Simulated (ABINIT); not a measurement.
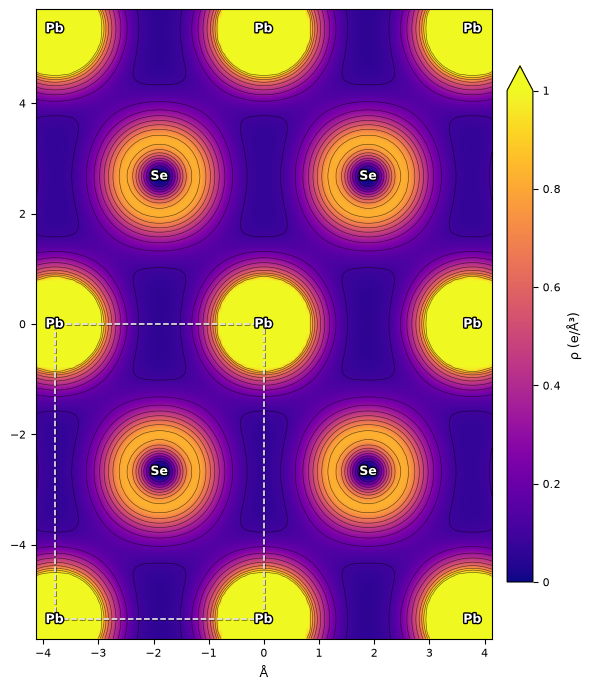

*PbSe. Valence charge density (pseudo) on the (011̄) plane of the conventional cell.*

Space group Pm-3m; a structure from a database of computed crystals, not necessarily the ambient phase.

Method: ABINIT, Kohn-Sham DFT of a periodic cell, PBE, JTH PAW PBE v2.0.

Core electrons are frozen (PAW), and the valence fields are smoothed inside the atomic spheres.

Q: What does the map show?

A:
- The section cuts through Pb and Se sites.
- Pb–Se (3.28 Å): ρ at the midpoint is about 0.15 e/Å³.
- Between the atoms the lowest density in this plane is 0.06 e/Å³.

Time and hardware: the PBE single point behind this (2 atoms in its input) took 22 s on one thread of Arm Neoverse V1. Command: `abinit run.abi > log 2>&1`. The host was shared with other jobs, which can slow a run.
